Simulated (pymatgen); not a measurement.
# Simulated X-ray powder pattern of Sr₂GaSbO₆

Sr₂GaSbO₆ is tetragonal, space group I4/m (No. 87). This is a computed pattern, not a measured one: kinematic X-ray intensities for Co Kα radiation (1.7903 Å) from 5° to 65°, with B factors of 0.9 to 1.8 Å² and neutral spherical atoms. Lines under 0.5 % of the strongest are left out. Each line is drawn as a peak 0.24° wide.

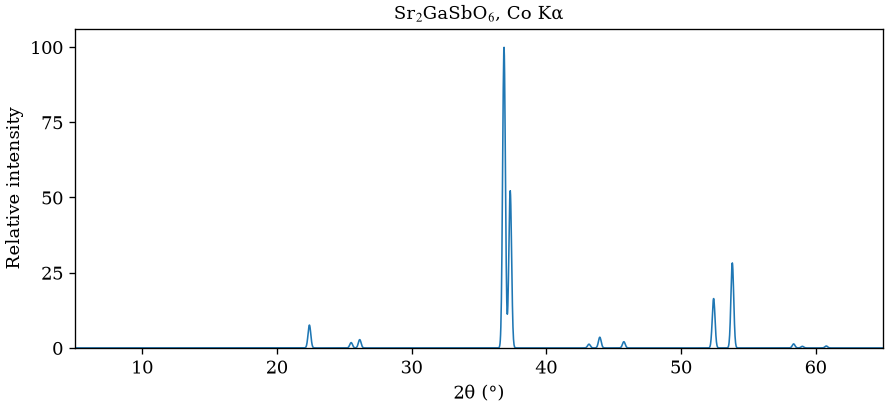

**Where would the line at 37.33° stand with Cu Kα radiation (1.54184 Å)?** The spacing stays at 2.797 Å, so sin θ = 1.54184 / (2 × 2.797) = 0.2756 and 2θ = 32.0°.

**(200) stands at 37.33° and (004) at 52.43°. What are a and c of this tetragonal cell?** (200) gives a = d√(h² + k²) = 2.797 × 2.000 = 5.59 Å; (004) gives c = 4d = 4 × 2.026 = 8.10 Å.

**How many lines reach a fifth of the strongest?** Three: at 36.9°, 37.3° and 53.8°.

**What d belongs to the highest line, at 2θ = 36.87°?** d = λ / (2 sin θ) = 1.7903 / (2 × sin 18.435°) = 2.831 Å; the planes are (112).

The run (pymatgen, X-ray powder pattern, Sr2GaSbO6) took 1.5 s on 1 thread of Arm Neoverse V1, shared host.
